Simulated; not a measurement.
# Electron–phonon scattering in YNiC2 (Amm2)

The plan: relax YNiC2 (Amm2), check its phonons, and, if the lattice is stable, compute its Eliashberg function and ρ(T).

Program: an electronic-structure code. Level of theory: DFT PBEsol, scalar-relativistic, plane waves, PAW. Results are calculated unless marked as measured.

**1. Starting point**

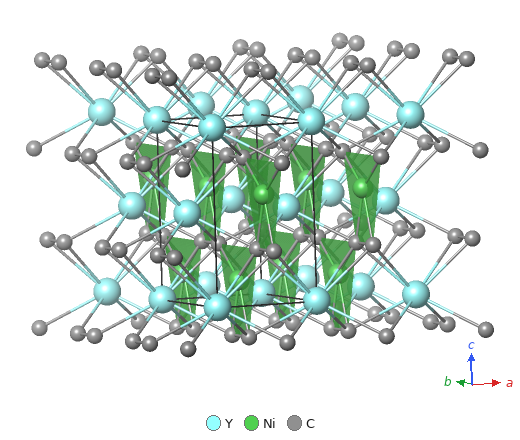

The starting structure, seen from a free direction (yttrium teal, nickel green, carbon grey). 2×2×1 cells are drawn. This picture shows the conventional cell, with its axes. Some periodic images of atoms are drawn too.

**2. Relaxing cell and atoms**

The structure is brought to rest under this functional.

The input, input.yaml:

```yaml
crystal:
  lattice:
    - [3.61051776, 0.0, 0.0]
    - [0.0, 2.24279581, 2.99123466]
    - [0.0, -2.24279581, 2.99123466]
  atoms:
    - { symbol: "Y", position: [0.0, 0.00313647, 0.00313647] }
    - { symbol: Ni, position: [0.5, 0.61343209, 0.61343209] }
    - { symbol: C, position: [0.5, 0.45584038, 0.15059106] }
    - { symbol: C, position: [0.5, 0.15059106, 0.45584038] }
kpoints:
  mp_grid: { grid: [8, 8, 8] }
hamiltonian:
  xc: pbesol
scf:
  occupations: { method: gaussian, width: 0.1 }
output:
  forces: true
  stress: true
  eigenvalues: true
relax:
  adjacent_minimum: "off"
  f_tol: 0.005
  max_steps: 80
  cell: { stress_tol: 0.05 }
```

Launch:

```bash
$ dft run input.yaml --threads 16 --pin off --max-ram 61440MiB --backend cuda --events-out ev --progress --plain --runs-dir out --max-vram 78GiB
```

Numbers of over 12 decimals in the logs are rounded to 6 here.

What it wrote:

```text
Engine: dft, aarch64-unknown-linux-gnu
Pseudopotentials: kind: paw
Pseudopotential: Y, paw, valence charge 11, recommended cutoff 420 eV (normal), Y.paw
Pseudopotential: Ni, paw, valence charge 18, recommended cutoff 420 eV (normal), Ni.paw
Pseudopotential: C, paw, valence charge 4, recommended cutoff 420 eV (normal), C.paw
Functional definition: PBEsol
  exchange = pbesol_x
  correlation = pbesol_c
[...]
Crystal: 4 atoms, lattice volume = 48.444 Å³
Basis set: ecut = 420 eV, 955 PW (Γ), exchange–correlation on 50×50×50 points (8 copies of the dense FFT grid, shifted against one another)
Bands: 23, of which v1, the nominal top of the filled ones, is band 19 counted from 1 (18 counted from 0)
Symmetry: 4 space group operations
Space group: Amm2 (ITA 38), of the structure as read, at distance tolerance 3.6e-5 Å
k-points: 105 of 512 (time reversal used)
Non-local potential: Y, projectors of the file, l = 0: 3, l = 1: 2, l = 2: 2, l = 3: 1
Non-local potential: Ni, projectors of the file, l = 0: 3, l = 1: 2, l = 2: 3, l = 3: 1
Non-local potential: C, projectors of the file, l = 0: 2, l = 1: 2, l = 2: 1
PAW form: soft (Blöchl's): semilocal exchange-correlation on the pseudo side does not see the compensation charge
PAW frozen core: Y, regenerated for the run's functional, and the local potential with it (the file was generated under x = pbe(κ = 0.804, μ = 0.219515), c = pbe(β = 0.066725))
PAW frozen core: Ni, regenerated for the run's functional, and the local potential with it (the file was generated under x = pbe(κ = 0.804, μ = 0.219515), c = pbe(β = 0.066725))
PAW frozen core: C, regenerated for the run's functional, and the local potential with it (the file was generated under x = pbe(κ = 0.804, μ = 0.219515), c = pbe(β = 0.066725))
PAW one-centre angular grid: Y, 590 points (default); XC on 64 Gauss nodes
PAW one-centre angular grid: Ni, 590 points (default); XC on 64 Gauss nodes
PAW one-centre angular grid: C, 110 points (default); XC on 64 Gauss nodes
Initial density: superposition of atomic densities (neutral atoms: chi_scale 0, normalization atom), corrected by the library's trained network
Initial wavefunctions: pseudopotential atomic-orbital guess
[...]
Functional: x = pbesol(κ = 0.804, μ = 0.123457), c = pbesol(β = 0.046)
SCF iter   1: F=—  HF=-10095.057699 eV  |F-HF|=—  |Δ(HF+E_count)|=         —  Δρ=1.75e-2  dr2=1.23e-1  ethr=1.77e-3  ⟨swp⟩=5.2  Hψ=9504  notcnv=0
preconditioner: auto → Kerker (q_TF=auto, 2.608 Å⁻¹)  [metal: Δε(μ)=0.016 eV  Ē_g=11.766 eV  σ=0.100 eV  W_gap=0.09  n_scr=16 (ndim 8)  ℏωp=27.7 eV  f_vac=0.000  D(μ)=1.15/eV (n_scr^D=6)]
SCF iter   2: F=—  HF=-10095.041644 eV  |F-HF|=—  |Δ(HF+E_count)|=   1.61e-2  Δρ=4.82e-3  dr2=1.68e-2  ethr=3.32e-4  ⟨swp⟩=2.0  Hψ=3701  notcnv=0
[...]
SCF iter   8: F=-10095.037596 eV  HF=-10095.037596 eV  |F-HF|=3.36e-8  |Δ(HF+E_count)|=   1.12e-8  Δρ=1.00e-5  dr2=4.94e-8  ethr=2.70e-10  ⟨swp⟩=4.3  Hψ=9621  notcnv=0
SCF 1 converged in 8 iterations: F = -10095.037596 eV  dr2 = 4.94e-8
  greatest PAW one-centre occupation: 1.001 electrons in one spin orbital (limit 2), on the Ni atom at site 1 (counted from 0), in its partial waves of l = 1
relax step   1: F+E_penalty+E_count = -10095.03759551 eV  Δ(F+E_penalty+E_count) = +0.000e0 eV  max|allowed force component| = 1.423e-1 eV/Å  Δτ_max = 0.0000 Å  P = -3.569 GPa  Ω = 48.444 Å³  (8 SCF iters, dr2 threshold 1.00e-7 eV, accepted)
[...]
Crystal: 4 atoms, lattice volume = 46.442 Å³
Basis set: ecut = 420 eV, 917 PW (Γ), exchange–correlation on 50×50×50 points (8 copies of the dense FFT grid, shifted against one another)
[...]
preconditioner: auto → Kerker (q_TF=auto, 2.627 Å⁻¹)  [metal: Δε(μ)=0.016 eV  Ē_g=11.947 eV  σ=0.100 eV  W_gap=0.09  n_scr=16 (ndim 8)  ℏωp=28.3 eV  f_vac=0.000  D(μ)=1.40/eV (n_scr^D=8)]
[...]
SCF 2 converged in 7 iterations: F = -10095.039729 eV  dr2 = 8.09e-8
relax step   2: F+E_penalty+E_count = -10095.03972905 eV  Δ(F+E_penalty+E_count) = -2.134e-3 eV  max|allowed force component| = 9.605e-2 eV/Å  Δτ_max = 0.0083 Å  P = +2.231 GPa  Ω = 46.442 Å³  energy of the carried Pulay correction = +3.037e-3 eV  (7 SCF iters, dr2 threshold 4.00e-7 eV, rejected (line search))
[...]
relax step   3: F+E_penalty+E_count = -10095.05396897 eV  Δ(F+E_penalty+E_count) = -1.637e-2 eV  max|allowed force component| = 7.381e-2 eV/Å  Δτ_max = 0.0034 Å  P = -0.114 GPa  Ω = 47.343 Å³  energy of the carried Pulay correction = +1.654e-3 eV  (10 SCF iters, accepted)
[...]
relax step   4: F+E_penalty+E_count = -10095.05429869 eV  Δ(F+E_penalty+E_count) = -3.297e-4 eV  max|allowed force component| = 3.682e-2 eV/Å  Δτ_max = 0.0014 Å  P = +0.088 GPa  Ω = 47.277 Å³  energy of the carried Pulay correction = +1.754e-3 eV  (6 SCF iters, dr2 threshold 4.00e-7 eV, accepted)
[...]
relax step   5: F+E_penalty+E_count = -10095.05424527 eV  Δ(F+E_penalty+E_count) = +5.342e-5 eV  max|allowed force component| = 5.709e-2 eV/Å  Δτ_max = 0.0033 Å  P = -0.145 GPa  Ω = 47.303 Å³  energy of the carried Pulay correction = +1.715e-3 eV  (6 SCF iters, dr2 threshold 2.14e-7 eV, rejected (line search))
[...]
relax step   6: F+E_penalty+E_count = -10095.05434580 eV  Δ(F+E_penalty+E_count) = -4.711e-5 eV  max|allowed force component| = 2.470e-3 eV/Å  Δτ_max = 0.0018 Å  P = +0.005 GPa  Ω = 47.287 Å³  energy of the carried Pulay correction = +1.739e-3 eV  (7 SCF iters, accepted)
[...]
relax step   7: F+E_penalty+E_count = -10095.05279446 eV  Δ(F+E_penalty+E_count) = +1.551e-3 eV  max|allowed force component| = 2.235e-3 eV/Å  Δτ_max = 0.0000 Å  P = -0.039 GPa  Ω = 47.287 Å³  stress off target by 6.23e-2 GPa  SCF on the basis re-selected at this cell (its energy is not comparable with the rows above)  (6 SCF iters)
[...]
relax step   8: F+E_penalty+E_count = -10095.05281823 eV  Δ(F+E_penalty+E_count) = -2.377e-5 eV  max|allowed force component| = 6.524e-5 eV/Å  Δτ_max = 0.0002 Å  P = -0.001 GPa  Ω = 47.273 Å³  energy of the carried Pulay correction = +2.090e-5 eV  (6 SCF iters, dr2 threshold 9.69e-9 eV, accepted)
[...]
iter 4 did not close the SCF: its close was put off for the readings that it lacked (scf_convergence_deferred on its scf_iter line)
SCF iter   4: F=-10095.052801 eV  HF=-10095.052801 eV  |F-HF|=7.28e-12  |Δ(HF+E_count)|=  5.46e-12  Δρ=1.33e-7  dr2=1.01e-11  ethr=1.00e-12  ⟨swp⟩=1.0  Hψ=2417  notcnv=0
iter 5 did not close the SCF: its close was put off for the readings that it lacked (scf_convergence_deferred on its scf_iter line)
[...]
iter 7 did not close the SCF: its close was put off for the readings that it lacked (scf_convergence_deferred on its scf_iter line)
SCF iter   7: F=-10095.052801 eV  HF=-10095.052801 eV  |F-HF|=1.82e-12  |Δ(HF+E_count)|=    0.00e0  Δρ=1.90e-8  dr2=1.08e-13  ethr=1.00e-12  ⟨swp⟩=1.0  Hψ=2415  notcnv=0
SCF iter   8: F=-10095.052801 eV  HF=-10095.052801 eV  |F-HF|=0.00e0  |Δ(HF+E_count)|=  1.82e-12  Δρ=1.41e-8  dr2=6.15e-14  ethr=1.00e-12  ⟨swp⟩=2.0  Hψ=6569  notcnv=0
SCF 9 converged in 8 iterations: F = -10095.052801 eV  dr2 = 6.15e-14
relax step   9: F+E_penalty+E_count = -10095.05280149 eV  Δ(F+E_penalty+E_count) = +1.674e-5 eV  max|allowed force component| = 7.070e-5 eV/Å  Δτ_max = 0.0000 Å  P = -0.001 GPa  Ω = 47.273 Å³  stress off target by 1.93e-3 GPa  SCF on the basis re-selected at this cell (its energy is not comparable with the rows above)  (8 SCF iters)
basis re-selected at this cell: Δ(F+E_penalty+E_count) = +1.674e-5 eV, ΔP = -0.000 GPa vs the last step (what re-selecting the basis moved, of the pressure what is left beyond the Pulay correction that the steps carried, after the strain that the cell walked since its last selection, with what the two solves' SCF thresholds leave and, on support functions, any second-order correction that the steps lacked; it is no m [...]
SCF converged after 8 iterations
Free energy (F): -10095.052801 eV
Harris-Foulkes:  -10095.052801 eV  (|F-HF|=0.00e0)
Internal energy: -10095.046402 eV  (E = F + TS)
E sigma→0 (E₀):  -10095.049602 eV
Entropy (-TS):   -0.006400 eV (-1.600 meV/atom)
Fermi energy:    14.224544 eV
--- Per-component energies (eV) ---
  E_band       = -395.327803
  E_kinetic    = 769.305381
  E_local      = -5191.246400  (includes V_loc(G=0)·N_el)
  E_nonlocal   = 738.284440
  E_hartree    = 2152.243046
  E_xc         = -354.736775
  E_vxc        = -430.362020  (∫ρ·V_xc dr)
  E_paw        = -4555.683250  (= ΣΔE_a)
  E_vpaw       = -585.795758  (= ΣTr[D̂ρ^β])
  E_aug_tail   = 0.000478  (compensation charges beyond the density's cutoff)
  E_ewald      = -3653.601583
  E_core_change = 0.388263  (= ΣΔE_core)
  E_smearing   = -0.006400  (= −TS)
  E_closure    = -0.000000  (closes the sum)
  Σ components = -10095.052801   (vs F -10095.052801, Δ=0.00e0)
--- Forces (eV/Å), atoms counted from 1 ---
  atom   1  Y     -0.00000000     0.00000000     0.00002261
  atom   2  Ni     0.00000000     0.00000000    -0.00005732
  atom   3  C     -0.00000000    -0.00007070     0.00001744
  atom   4  C     -0.00000000     0.00007070     0.00001744
  max |Σ_I F_I| component: 1.61e-7 eV/Å
--- Stress (GPa, compression-positive) ---
       -0.001927       0.000000       0.000000
        0.000000      -0.000184      -0.000000
        0.000000      -0.000000      -0.000243
  P = ⅓ Tr σ = -0.0008 GPa (-0.008 kbar)
--- Band table (eV; the first three rows and the last of 105) ---
  k-point 0: bands = [... 15 lower, 11.8539, 12.0842, 12.9911, 14.6536, 14.6831, 16.1367, 17.8888, 18.0557]
  k-point 1: bands = [... 15 lower, 11.7317, 11.8596, 12.8153, 14.5641, 15.1832, 16.1070, 17.8419, 17.9372]
  k-point 2: bands = [... 15 lower, 11.6127, 11.9064, 12.6100, 14.5142, 15.9138, 15.9581, 17.8167, 18.0776]
  k-point 104: bands = [... 15 lower, 11.9427, 12.4559, 12.5962, 13.5763, 16.1400, 18.5617, 19.3211, 19.7633]
--- Relaxed structure (7 steps of the walk, 5 accepted, 2 SCFs on fresh bases) ---
  F+E_penalty+E_count = -10095.05280149 eV   max|allowed force component| = 7.070e-5 eV/Å   (the final SCF, on the basis selected at the relaxed cell)
  cell:  # Å, volume = 47.2733 Å³
    - [3.561433, 0.0, 0.0]
    - [0.0, 2.239576, 2.963436]
    - [0.0, -2.239576, 2.963436]
  atoms:
    - { symbol: Y, position: [0.0, 0.0033257, 0.0033257] }
    - { symbol: Ni, position: [0.5, 0.613954, 0.613954] }
    - { symbol: C, position: [0.5, 0.456060, 0.149660] }
    - { symbol: C, position: [0.5, 0.149660, 0.456060] }
```

Run time: 6.3 s. Hardware: 1 × NVIDIA GB200 with 16 threads of Arm Neoverse V2, shared host; peak memory 1.1 GiB.

This run has no spin polarisation, although Ni can carry a moment.

Step by step:

| step | energy less that of the first step (eV) | largest force component (eV/Å) | pressure (GPa) | volume (Å³) |
| --- | --- | --- | --- | --- |
| 1 | 0.0000 | 0.1423 | -3.57 | 48.44 |
| 2 | -0.0021 | 0.0961 | 2.23 | 46.44 |
| 3 | -0.0164 | 0.0738 | -0.11 | 47.34 |
| 4 | -0.0167 | 0.0368 | 0.09 | 47.28 |
| 5 | -0.0166 | 0.0571 | -0.15 | 47.30 |
| 6 | -0.0168 | 0.0025 | 0.01 | 47.29 |
| 7 | -0.0152 | 0.0022 | -0.04 | 47.29 |
| 8 | -0.0152 | 0.0001 | 0.00 | 47.27 |
| 9* | -0.0152 | 0.0001 | 0.00 | 47.27 |

Relaxation steps marked * repeat the geometry before them on a plane-wave basis chosen anew for their cell, so energy and pressure can jump there. The log counts 2 steps on a newly chosen plane-wave basis, not all of them marked here; energy and pressure can jump at such steps. Relaxation steps 2, 5 were tried and not accepted.

The run keeps the 4 symmetry operations that it works with, so distortions that break them were not tested.

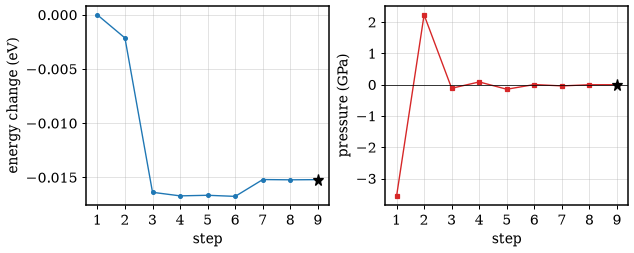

Energy and pressure along the relaxation. Stars mark steps on a basis chosen anew.

| conventional cell, symmetrised | before | after | change |
| --- | --- | --- | --- |
| a (Å) | 3.611 | 3.561 | -1.4 % |
| b (Å) | 4.486 | 4.479 | -0.1 % |
| c (Å) | 5.982 | 5.927 | -0.9 % |
| volume (Å³/atom) | 12.11 | 11.82 | -2.4 % |

Final coordinates:

```xyz
4
Lattice="3.5614 0.0000 0.0000 0.0000 2.2396 2.9634 0.0000 -2.2396 2.9634" Properties=species:S:1:pos:R:3 pbc="T T T"
Y     0.0000    0.0000    0.0197
Ni    1.7807    0.0000    3.6388
C     1.7807    0.6862    1.7950
C     1.7807   -0.6862    1.7950
```

Numbers from this step:

| Property | Result |
| --- | --- |
| pressure | -7.85e-4 GPa |
| volume per atom | 11.82 Å³/atom |
| metallic on mesh | yes |
| gap on the k-mesh | 0 eV |

The largest force is now 7.1e-5 eV/Å and the largest stress component 0.0019 GPa.

**3. Tight relaxation**

No force is left; the cell is relaxed once more with another smearing and tight thresholds.

The input, input.yaml:

```yaml
crystal:
  lattice:
    - [3.5614331443, 0.0, 0.0]
    - [0.0, 2.2395762456, 2.9634357047]
    - [0.0, -2.2395762456, 2.9634357047]
  atoms:
    - { symbol: "Y", position: [0.0, 0.0033257023, 0.0033257023] }
    - { symbol: Ni, position: [0.5, 0.6139539344, 0.6139539344] }
    - { symbol: C, position: [0.5, 0.4560599037, 0.1496604596] }
    - { symbol: C, position: [0.5, 0.1496604596, 0.4560599037] }
kpoints:
  mp_grid: { grid: [8, 8, 8] }
hamiltonian:
  xc: pbesol
scf:
  occupations: { method: methfessel_paxton, width: 0.2 }
output:
  forces: true
  stress: true
  eigenvalues: true
relax:
  adjacent_minimum: "off"
  f_tol: 0.001
  max_steps: 60
  cell: { stress_tol: 0.01 }
```

What it wrote:

```text
[the first part of the log is left out]
  E_aug_tail   = 0.000477  (compensation charges beyond the density's cutoff)
  E_ewald      = -3653.599748
  E_core_change = 0.388263  (= ΣΔE_core)
  E_smearing   = 0.001525  (= −TS)
  E_closure    = 0.000000  (closes the sum)
  Σ components = -10095.049629   (vs F -10095.049629, Δ=0.00e0)
--- Forces (eV/Å), atoms counted from 1 ---
  atom   1  Y     -0.00000000     0.00000000     0.00001804
  atom   2  Ni     0.00000000    -0.00000000    -0.00036114
[...]
P = ⅓ Tr σ = -0.0011 GPa (-0.011 kbar)
--- Band table (eV; the first three rows and the last of 105) ---
[...]
--- Relaxed structure (6 steps of the walk, 5 accepted, 2 SCFs on fresh bases) ---
[...]
cell:  # Å, volume = 47.2719 Å³
    - [3.561699, 0.0, 0.0]
    - [0.0, 2.239937, 2.962650]
    - [0.0, -2.239937, 2.962650]
  atoms:
    - { symbol: Y, position: [0, 0.00336502, 0.00336502] }
    - { symbol: Ni, position: [0.500000, 0.613969, 0.613969] }
    - { symbol: C, position: [0.500000, 0.456011, 0.149655] }
    - { symbol: C, position: [0.500000, 0.149655, 0.456011] }
```

Run time: 6.3 s. Hardware: 1 × NVIDIA GB200 with 16 threads; peak memory 1.1 GiB; 21 s of CPU time.

Little changed from the start: no atom moved by 0.005 Å and no cell edge by 0.1 %.

Numbers from this step:

```yaml
pressure: -0.001108 GPa
```

The largest force is now 3.6e-4 eV/Å and the largest stress component 0.0083 GPa, small enough for phonons.

[end of part 1 of 3]

[Logs are printed without paths, hosts, clocks, repeated set-up lines and the standing remarks that a program may print on its own settings, such as how far it seeks lower states.]

[Hosts, paths, dates, database ids (printed as entryN), source tags and the programs' standing remarks are cut or masked in the printed files.]
